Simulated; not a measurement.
# Which transitions make the dielectric constant of AgCl?

AgCl in the cubic space group Fm3̄m, a = 5.545 Å. The program computed the response with LDA, for independent particles, on a mesh of 10 × 10 × 10 k-points with the bands interpolated in between, with Gaussian lines of 0.17 eV full width.

By the Kramers–Kronig relation, ε₂ at all energies fixes ε₁ at zero, which with the ions held still is ε∞.

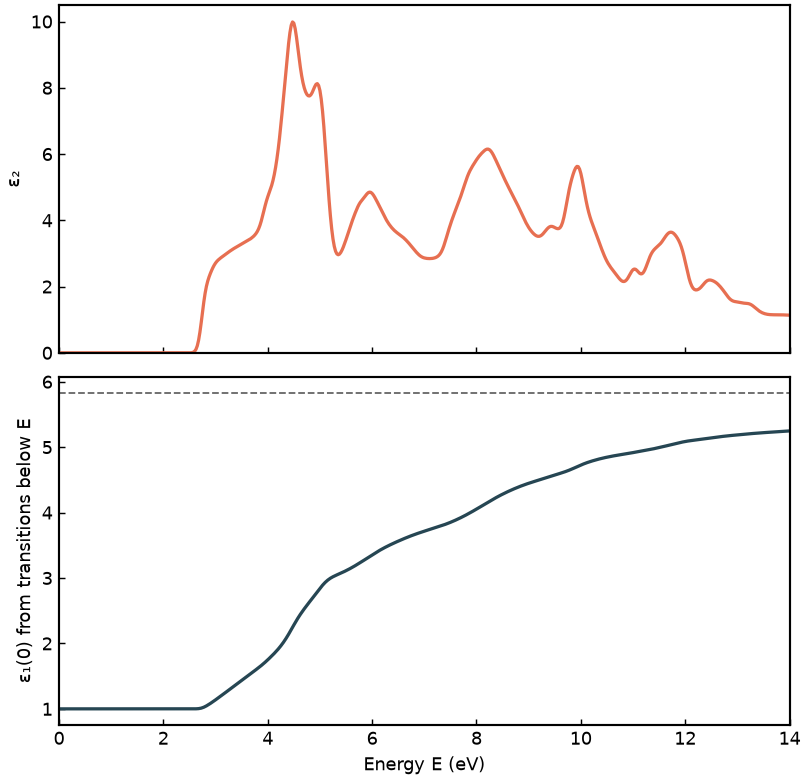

The lower curve adds up the transitions by ε₁(0) = 1 + (2/π) ∫ ε₂(E)/E dE, from zero to the energy on the axis. The dashed line marks where the run's own curve of ε₁ starts, 5.83. Half of what exceeds 1 is reached at 6.1 eV; transitions above 8 eV add 1.77. The integral ends at 5.25; the missing 0.58 belongs to transitions beyond the plot. Weighted with E instead of 1/E, the same integral counts electrons: up to 14 eV it comes to 6.3 electrons for each AgCl.

Local fields, left out here, as a rule lower ε∞. Excitons are missing, so measured absorption is stronger near its onset. LDA as a rule gives too small a gap, and with it too large a dielectric constant.

The run (SCF, optical response and bands, LDA, AgCl, 2 atoms, k-mesh 7×7×7, cutoff 420 eV, dense mesh 10×10×10) took 13 s on 4 threads of Arm Neoverse N1, shared host.
